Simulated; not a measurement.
**MgO: single-point calculation**

System: MgO (Fm-3m, 32 atoms in the cell).
Method: DFT, r2SCAN, plane waves, PAW, no spin polarisation.

The structure derives from a Materials Project entry.

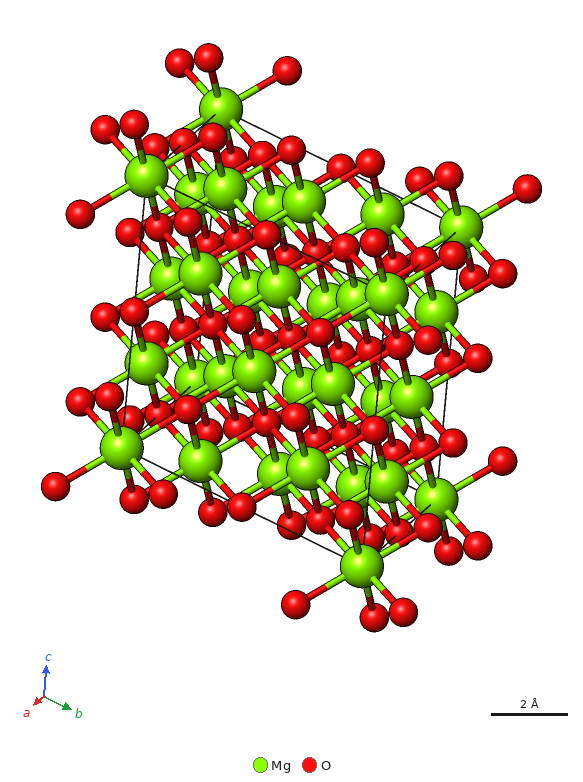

The input geometry (ball-and-stick view of the cell of the calculation, seen slightly off an axis; bonded neighbours outside the cell are drawn too).

Input file:
```yaml
crystal:
  lattice:
    - [-4.2044019911, 4.2044019911, -4.2044019911]
    - [-4.2044019911, -4.2044019911, 4.2044019911]
    - [4.2044019911, 4.2044019911, 4.2044019911]
  atoms:
    - { symbol: Mg, position: [0.25, 0.25, 0.5] }
    - { symbol: Mg, position: [0.0, 0.5, 0.5] }
    - { symbol: Mg, position: [0.0, 0.25, 0.75] }
    - { symbol: Mg, position: [0.75, 0.75, 0.5] }
    - { symbol: Mg, position: [0.75, 0.5, 0.75] }
    - { symbol: Mg, position: [0.75, 0.25, 0.0] }
    - { symbol: Mg, position: [0.5, 0.0, 0.5] }
    - { symbol: Mg, position: [0.5, 0.75, 0.75] }
    - { symbol: Mg, position: [0.5, 0.5, 0.0] }
    - { symbol: Mg, position: [0.5, 0.25, 0.25] }
    - { symbol: Mg, position: [0.25, 0.0, 0.75] }
    - { symbol: Mg, position: [0.25, 0.75, 0.0] }
    - { symbol: Mg, position: [0.25, 0.5, 0.25] }
    - { symbol: Mg, position: [0.0, 0.0, 0.0] }
    - { symbol: Mg, position: [0.0, 0.75, 0.25] }
    - { symbol: Mg, position: [0.75, 0.0, 0.25] }
    - { symbol: O, position: [0.0, 0.0, 0.5] }
    - { symbol: O, position: [0.75, 0.25, 0.5] }
    - { symbol: O, position: [0.75, 0.0, 0.75] }
    - { symbol: O, position: [0.5, 0.5, 0.5] }
    - { symbol: O, position: [0.5, 0.25, 0.75] }
    - { symbol: O, position: [0.5, 0.0, 0.0] }
    - { symbol: O, position: [0.25, 0.75, 0.5] }
    - { symbol: O, position: [0.25, 0.5, 0.75] }
    - { symbol: O, position: [0.25, 0.25, 0.0] }
    - { symbol: O, position: [0.25, 0.0, 0.25] }
    - { symbol: O, position: [0.0, 0.75, 0.75] }
    - { symbol: O, position: [0.0, 0.5, 0.0] }
    - { symbol: O, position: [0.0, 0.25, 0.25] }
    - { symbol: O, position: [0.75, 0.75, 0.0] }
    - { symbol: O, position: [0.75, 0.5, 0.25] }
    - { symbol: O, position: [0.5, 0.75, 0.25] }
basis:
  ecutwfc: 500
  xc_grid: 3
kpoints:
  mp_grid: { grid: [2, 2, 2], shift: [0.5, 0.5, 0.5] }
hamiltonian:
  xc: r2scan
scf:
  occupations: { method: gaussian, width: 0.01 }
  mixing: { preconditioner: ldos }
output:
  forces: true
  eigenvalues: true
  stress: true
```

Run on 8 threads of Intel Xeon @ 2.70GHz, 189 GiB of memory available, shared host.

Launched with:
```bash
dft run input.yaml --threads 8 --pin off --max-ram 20480MiB --backend cpu --events-out ev --progress --plain --runs-dir out
```

The program's output:
```
Engine: dft, x86_64-unknown-linux-gnu
Pseudopotentials: kind: paw
Pseudopotential: Mg, paw, valence charge 10, recommended cutoff 500 eV (meta_gga), Mg.paw
Pseudopotential: O, paw, valence charge 6, recommended cutoff 500 eV (meta_gga), O.paw
Functional definition: r2SCAN
  parameter k0 = 0.174
  parameter k1 = 0.065
  parameter a1 = 4.9479
  exchange = r2scan_x(k0 = k0, k1 = k1, a1 = a1)
  correlation = r2scan_c
Crystal: 32 atoms, lattice volume = 297.285 Å³
Basis set: ecut = 500 eV, 7635 PW (Γ), exchange–correlation on 162×162×162 points (27 copies of the dense FFT grid, shifted against one another)
Bands: 160, of which v1, the nominal top of the filled ones, is band 128 counted from 1 (127 counted from 0)
Symmetry: 768 space group operations
Space group: Fm-3m (ITA 225), of the structure as read, at distance tolerance 6.7e-5 Å
k-points: 2 of 8
Non-local potential: Mg, projectors of the file, l = 0: 3, l = 1: 2, l = 2: 1
Non-local potential: O, projectors of the file, l = 0: 2, l = 1: 2, l = 2: 1
PAW form: soft (Blöchl's): semilocal exchange-correlation on the pseudo side does not see the compensation charge
PAW frozen core: Mg, regenerated for the run's functional (the file was generated under x = pbe(κ = 0.804, μ = 0.2195149727645171), c = pbe(β = 0.06672455060314922))
PAW frozen core: O, regenerated for the run's functional (the file was generated under x = pbe(κ = 0.804, μ = 0.2195149727645171), c = pbe(β = 0.06672455060314922))
PAW one-centre angular grid: Mg, 302 points (default); XC on 224 Gauss nodes
PAW one-centre angular grid: O, 302 points (default); XC on 160 Gauss nodes
Initial density: superposition of atomic densities (neutral atoms: chi_scale 0, normalization atom), corrected by the library's trained network
Initial wavefunctions: pseudopotential atomic-orbital guess
Functional: x = r2scan, c = r2scan; τ floored in thin density (d = 2e-4 eV/Å³)
SCF iter   1: F=—  HF=-39972.018787 eV  |F-HF|=—  |Δ(HF+E_count)|=         —  Δρ=9.77e-3  dr2=1.65e-1  dr2_τ=1.14e0  ethr=1.77e-3  ⟨swp⟩=6.0  Hψ=1222  notcnv=0  defer=2
SCF iter   2: F=—  HF=-39973.405386 eV  |F-HF|=—  |Δ(HF+E_count)|=    1.39e0  Δρ=8.05e-3  dr2=1.09e-1  dr2_τ=1.29e-2  ethr=6.43e-5  ⟨swp⟩=3.0  Hψ=650  notcnv=0  defer=51
SCF iter   3: F=—  HF=-39973.370680 eV  |F-HF|=—  |Δ(HF+E_count)|=   3.47e-2  Δρ=3.14e-3  dr2=2.76e-2  dr2_τ=2.32e-3  ethr=4.28e-5  ⟨swp⟩=3.5  Hψ=540  notcnv=0  defer=27
automatic band count: iteration 3 solves 148 bands in place of 160: the levels show a gap, and the empty bands left out lie too high to hold charge; the band table lists the bands solved (type scf.n_extra_bands for more)
SCF iter   4: F=—  HF=-39973.362773 eV  |F-HF|=—  |Δ(HF+E_count)|=   7.91e-3  Δρ=4.08e-4  dr2=4.45e-4  dr2_τ=3.10e-5  ethr=1.08e-5  ⟨swp⟩=2.0  Hψ=397  notcnv=0  defer=27
SCF iter   5: F=—  HF=-39973.362763 eV  |F-HF|=—  |Δ(HF+E_count)|=   9.52e-6  Δρ=4.37e-5  dr2=2.42e-6  dr2_τ=6.85e-7  ethr=1.74e-7  ⟨swp⟩=2.0  Hψ=384  notcnv=0  defer=27
SCF iter   6: F=—  HF=-39973.362581 eV  |F-HF|=—  |Δ(HF+E_count)|=   1.82e-4  Δρ=8.39e-6  dr2=1.27e-7  dr2_τ=1.39e-8  ethr=9.44e-10  ⟨swp⟩=2.0  Hψ=525  notcnv=0  defer=27
SCF iter   7: F=-39973.362581 eV  HF=-39973.362581 eV  |F-HF|=2.18e-11  |Δ(HF+E_count)|=   8.15e-8  Δρ=1.67e-6  dr2=7.57e-9  dr2_τ=2.85e-10  ethr=3.91e-11  ⟨swp⟩=10.0  Hψ=1163  notcnv=0
SCF 1 converged in 7 iterations: F = -39973.362581 eV  dr2 = 7.57e-9
  greatest PAW one-centre occupation: 1.000 electrons in one spin orbital (limit 2), on the Mg atom at site 15 (counted from 0), in its partial waves of l = 0
```

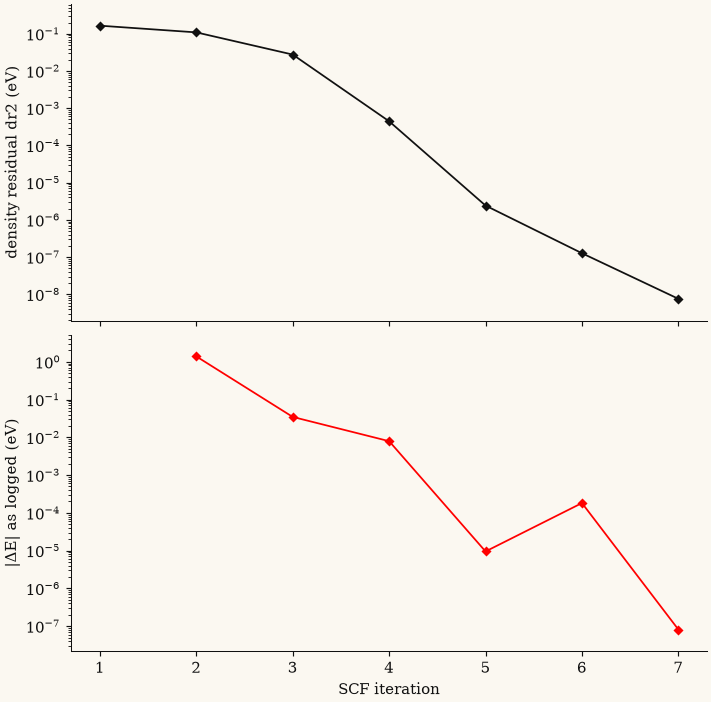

Convergence of the self-consistent field: density residual dr2 and size of the energy change against the SCF iteration. The residual falls at every step.

```
SCF converged after 7 iterations
Free energy (F): -39973.362581 eV
Harris-Foulkes:  -39973.362581 eV  (|F-HF|=2.18e-11)
Internal energy: -39973.362581 eV  (E = F + TS)
E sigma→0 (E₀):  -39973.362581 eV
Fermi energy:    11.107184 eV
--- Per-component energies (eV) ---
  E_band       = -4979.874285
  E_kinetic    = 4107.927711
  E_local      = -25624.972228  (includes V_loc(G=0)·N_el)
  E_nonlocal   = 2280.618010
  E_hartree    = 8879.863043
  E_xc         = -1652.696564
  E_vxc        = -2385.136270  (∫ρ·V_xc dr)
  E_paw        = -7295.736013  (= ΣΔE_a)
  E_vpaw       = -1272.244191  (= ΣTr[D̂ρ^β])
  E_aug_tail   = 0.016511  (compensation charges beyond the density's cutoff)
  E_vtau       = 154.194862  (kinetic-family band-sum trace: ∫τ·v_τ [+ j·A + Jᵃ·Aᵃ] dr)
  E_ewald      = -20667.452665
  E_core_change = -0.930385  (= ΣΔE_core)
  E_smearing   = -0.000000  (= −TS)
  E_closure    = 0.000000  (closes the sum)
  Σ components = -39973.362581   (vs F -39973.362581, Δ=0.00e0)
--- Forces (eV/Å), atoms counted from 1 ---
  atom   1  Mg    -0.00000000    -0.00000000    -0.00000000
  atom   2  Mg    -0.00000000    -0.00000000     0.00000000
  atom   3  Mg    -0.00000000     0.00000000    -0.00000000
  atom   4  Mg    -0.00000000    -0.00000000    -0.00000000
  atom   5  Mg    -0.00000000     0.00000000     0.00000000
  atom   6  Mg    -0.00000000     0.00000000    -0.00000000
  atom   7  Mg    -0.00000000     0.00000000    -0.00000000
  atom   8  Mg    -0.00000000    -0.00000000     0.00000000
  atom   9  Mg     0.00000000    -0.00000000     0.00000000
  atom  10  Mg    -0.00000000     0.00000000     0.00000000
  atom  11  Mg    -0.00000000     0.00000000    -0.00000000
  atom  12  Mg    -0.00000000    -0.00000000    -0.00000000
  atom  13  Mg     0.00000000     0.00000000     0.00000000
  atom  14  Mg    -0.00000000     0.00000000     0.00000000
  atom  15  Mg    -0.00000000     0.00000000    -0.00000000
  atom  16  Mg    -0.00000000     0.00000000     0.00000000
  atom  17  O     -0.00000000     0.00000000    -0.00000000
  atom  18  O     -0.00000000     0.00000000     0.00000000
  atom  19  O     -0.00000000     0.00000000     0.00000000
  atom  20  O     -0.00000000    -0.00000000     0.00000000
  atom  21  O     -0.00000000     0.00000000    -0.00000000
  atom  22  O     -0.00000000    -0.00000000    -0.00000000
  atom  23  O     -0.00000000    -0.00000000    -0.00000000
  atom  24  O     -0.00000000    -0.00000000     0.00000000
  atom  25  O     -0.00000000    -0.00000000     0.00000000
  atom  26  O     -0.00000000    -0.00000000    -0.00000000
  atom  27  O      0.00000000     0.00000000    -0.00000000
  atom  28  O     -0.00000000     0.00000000     0.00000000
  atom  29  O      0.00000000    -0.00000000     0.00000000
  atom  30  O      0.00000000     0.00000000    -0.00000000
  atom  31  O      0.00000000     0.00000000     0.00000000
  atom  32  O     -0.00000000    -0.00000000     0.00000000
  max |Σ_I F_I| component: 3.99e-25 eV/Å
--- Stress (GPa, compression-positive) ---
        0.012814      -0.000000       0.000000
       -0.000000       0.012814      -0.000000
        0.000000      -0.000000       0.012814
  P = ⅓ Tr σ = 0.0128 GPa (0.128 kbar)
--- Band table (eV) ---
  k-point 0: bands = ["-67.1136", "-67.1136", "-67.1136", "-67.1136", "-67.1081", "-67.1081", "-67.1081", "-67.1081", "-67.1081", "-67.1081", "-67.1081", "-67.1081", "-67.1081", "-67.1081", "-67.1081", "-67.1081", "-32.2649", "-32.2649", "-32.2649", "-32.2649", "-32.2649", "-32.2649", "-32.2649", "-32.2649", "-32.2649", "-32.2649", "-32.2649", "-32.2649", "-32.2405", "-32.2405", "-32.2405", "-32.2405", "-32.2264", "-32.2264", "-32.2264", "-32.2264", "-32.2264", "-32.2264", "-32.2264", "-32.2264", "-32.2264", "-32.2264", "-32.2264", "-32.2264", "-32.2148", "-32.2148", "-32.2148", "-32.2148", "-32.2148", "-32.2148", "-32.2148", "-32.2148", "-32.2148", "-32.2148", "-32.2148", "-32.2148", "-32.2005", "-32.2005", "-32.2005", "-32.2005", "-32.2005", "-32.2005", "-32.2005", "-32.2005", "-9.8448", "-9.8448", "-9.8448", "-9.8448", "-9.0479", "-9.0479", "-9.0479", "-9.0479", "-9.0479", "-9.0479", "-9.0479", "-9.0479", "-9.0479", "-9.0479", "-9.0479", "-9.0479", "3.9653", "3.9653", "3.9653", "3.9653", "3.9653", "3.9653", "3.9653", "3.9653", "3.9653", "3.9653", "3.9653", "3.9653", "5.1452", "5.1452", "5.1452", "5.1452", "5.8608", "5.8608", "5.8608", "5.8608", "5.8608", "5.8608", "5.8608", "5.8608", "5.8608", "5.8608", "5.8608", "5.8608", "6.7421", "6.7421", "6.7421", "6.7421", "6.7421", "6.7421", "6.7421", "6.7421", "6.7421", "6.7421", "6.7421", "6.7421", "7.4313", "7.4313", "7.4313", "7.4313", "7.4313", "7.4313", "7.4313", "7.4313", "15.8442", "15.8442", "15.8442", "15.8442", "18.5042", "18.5042", "18.5042", "18.5042", "18.5042", "18.5042", "18.5042", "18.5042", "18.5042", "18.5042", "18.5042", "18.5042", "20.5082", "20.5082", "20.5082", "20.5082"]
  k-point 1: bands = ["-67.1162", "-67.1114", "-67.1114", "-67.1114", "-67.1114", "-67.1095", "-67.1095", "-67.1095", "-67.1095", "-67.1084", "-67.1076", "-67.1076", "-67.1076", "-67.1076", "-67.1068", "-67.1068", "-32.2737", "-32.2737", "-32.2737", "-32.2737", "-32.2623", "-32.2623", "-32.2595", "-32.2557", "-32.2557", "-32.2557", "-32.2557", "-32.2463", "-32.2463", "-32.2463", "-32.2463", "-32.2415", "-32.2415", "-32.2415", "-32.2415", "-32.2314", "-32.2314", "-32.2262", "-32.2262", "-32.2208", "-32.2208", "-32.2159", "-32.2159", "-32.2159", "-32.2159", "-32.2156", "-32.2156", "-32.2156", "-32.2156", "-32.2138", "-32.2138", "-32.2138", "-32.2138", "-32.2083", "-32.2050", "-32.2050", "-32.2050", "-32.2050", "-32.2046", "-32.2046", "-32.2046", "-32.2046", "-32.2005", "-32.2005", "-10.2254", "-9.5457", "-9.5457", "-9.5457", "-9.5457", "-9.1857", "-9.1857", "-9.1857", "-9.1857", "-9.1542", "-8.9607", "-8.9607", "-8.9607", "-8.9607", "-8.9019", "-8.9019", "3.6028", "3.6028", "3.6028", "3.6028", "3.9928", "3.9928", "4.0572", "4.3986", "4.3986", "4.3986", "4.3986", "4.7786", "4.7786", "4.7786", "4.7786", "5.0827", "5.0827", "5.0827", "5.0827", "5.8720", "5.8720", "6.2034", "6.2034", "6.5598", "6.5598", "6.5598", "6.5598", "6.5793", "6.5793", "6.5793", "6.5793", "6.5843", "6.5843", "6.6256", "6.6256", "6.6256", "6.6256", "6.7823", "7.1064", "7.1064", "7.1064", "7.1064", "7.1530", "7.1530", "7.1530", "7.1530", "7.5493", "7.5493", "14.6650", "17.3027", "17.3027", "17.3027", "17.3027", "17.3430", "17.3430", "17.3430", "17.3430", "18.3632", "18.6170", "18.7567", "18.7567", "19.6017", "19.6017", "19.6017", "19.6017", "19.8777", "19.8777", "20.2945"]
```

Summary:

```csv
quantity,value
outcome,converged
space group (tolerance 0.01 Å),Fm-3m (225)
electrons treated,256
free energy,−39973.3626 eV
Fermi energy,11.107 eV
gap on the k-point mesh,7.12 eV
pressure,0.01 GPa
largest force (length of the vector),under 0.001 eV/Å
wall time,3.4 s (CPU time 18 s)
peak memory,1.1 GiB
```

Remarks:

Settings chosen away from the usual ones: scf.mixing.preconditioner set to ldos.
